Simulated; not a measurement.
H₂: geometry relaxation

H₂, computed with RKS PBE0-D4/def2-TZVP.

Figures and captions count atoms from 1; the log counts them from 0 in places.

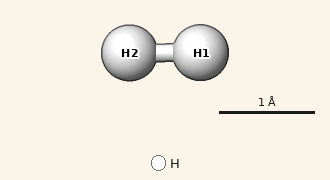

The structure as given in the input (ball-and-stick view, seen on its broad side; atoms are numbered from 1 in the order of the input). Bond lengths as drawn: H–H 0.75 Å.

## Input
```yaml
crystal:
  periodic: [false, false, false]
  atoms:
    - {symbol: H, position_ang: [1.240169, -2.081969, 0.330009]}
    - {symbol: H, position_ang: [1.618056, -1.514086, 0.639938]}
basis:
  gaussian: {orbitals: def2-TZVP}
hamiltonian: {xc: pbe0, dispersion: d4}
relax: {f_tol: 0.005, max_steps: 200}
```

Command:
```bash
dft run in.yaml --threads 4 --pin off --events-out ev --progress --plain --max-ram 9574MiB
```

## Output
```
Functional definition: PBE0
  name "PBE0"
  cite "Adamo & Barone, J. Chem. Phys. 110, 6158 (1999) doi:10.1063/1.478522"
  cite "Perdew, Burke & Ernzerhof, Phys. Rev. Lett. 77, 3865 (1996) doi:10.1103/PhysRevLett.77.3865"
  parent pbe
  parameter a = 0.25
  parameter kappa = 0.804
  parameter beta = 0.06672455060314922
  exchange = (1 - a)*pbe_x(kappa = kappa, mu = beta*pi^2/3) + a*exact_x
  correlation = pbe_c(beta = beta)
88 factors; their error is unknown
mean field evaluation 1: about -31.7050 eV, gradient 5.0e0 eV
mean field evaluation 2: about -31.7886 eV, gradient 7.3e-1 eV
mean field evaluation 4: about -31.7885 eV, gradient 5.9e-2 eV
mean field evaluation 8: about -31.7885 eV, gradient 1.7e-5 eV
mean field -31.78847779 eV, -1.1682050119 hartree, gradient 1.7e-5 eV, S^2 0.000000; 0 other end points of the search recorded, 0 dependent functions left out
the calculation of the forces begins
reference -31.78849368 eV, -1.1682055956 hartree; 1, 1 occupied and 11, 11 virtual orbitals, 88 factors
relax step   1: F+E_penalty+E_count = -31.79008543 eV  Δ(F+E_penalty+E_count) = +0.000e0 eV  max|allowed force component| = 8.439e-2 eV/Å  Δτ_max = 0.0000 Å  (15 SCF iters, accepted)
these checks for a lower state are left out or cut short: starts, cluster_reference, orbital_swaps, neighbouring_geometries, increment
88 factors; their error is unknown
mean field evaluation 16: about -31.7887 eV, gradient 8.2e-6 eV
mean field -31.78865267 eV, -1.1682114384 hartree, gradient 8.2e-6 eV, S^2 0.000000; 0 other end points of the search recorded, 0 dependent functions left out
the calculation of the forces begins
reference -31.78866853 eV, -1.1682120214 hartree; 1, 1 occupied and 11, 11 virtual orbitals, 88 factors
relax step   2: F+E_penalty+E_count = -31.79025923 eV  Δ(F+E_penalty+E_count) = -1.738e-4 eV  max|allowed force component| = 1.703e-3 eV/Å  Δτ_max = 0.0015 Å  (18 SCF iters, accepted)
88 factors; their error is unknown
mean field -31.78865267 eV, -1.1682114384 hartree, gradient 8.1e-6 eV, S^2 0.000000; 1 other end points of the search recorded, 0 dependent functions left out
the calculation of the forces begins
reference -31.78866853 eV, -1.1682120214 hartree; 1, 1 occupied and 11, 11 virtual orbitals, 88 factors
Total energy: -31.79027509 eV, -1.1682710614 hartree
Atom 0 at     1.240938    -2.080813     0.330640 Å, force     0.001133     0.001703     0.000929 eV/Å
Atom 1 at     1.617287    -1.515242     0.639307 Å, force    -0.001133    -0.001703    -0.000929 eV/Å
Dipole moment:    -0.000000    -0.000000    -0.000000 e Å
```

## Trajectory as extended XYZ (Å, eV, eV/Å), 2 frames, from step=1 to step=2
```
2
Properties=species:S:1:pos:R:3:forces:R:3 step=1 energy=-31.79009
H     1.2402   -2.0820    0.3300    0.0562   0.0844   0.0461
H     1.6181   -1.5141    0.6399   -0.0562  -0.0844  -0.0461
2
Properties=species:S:1:pos:R:3:forces:R:3 step=2 energy=-31.79026
H     1.2409   -2.0808    0.3306    0.0011   0.0017   0.0009
H     1.6173   -1.5152    0.6393   -0.0011  -0.0017  -0.0009
```

## Results in brief

```json
{"quantity": "outcome", "value": "converged"}
{"quantity": "total energy", "value": "−31.7903 eV"}
{"quantity": "mean-field energy", "value": "−31.7887 eV"}
{"quantity": "dispersion energy", "value": "−0.0016 eV"}
{"quantity": "SCF solution under orbital rotations", "value": "stable"}
{"quantity": "largest force (length of the vector) at the end", "value": "0.002 eV/Å"}
{"quantity": "dipole moment", "value": "0.00 D"}
{"quantity": "hardware", "value": "4 threads of AMD EPYC, 31 GiB of memory available, shared host"}
{"quantity": "peak memory", "value": "0.49 GiB"}
```

Run time: the PBE0-D4/def2-TZVP relaxation behind this (2 atoms in its input) took 0.1 s on 4 threads of AMD EPYC 9R45. The machine was shared with other jobs. The program was a development build.
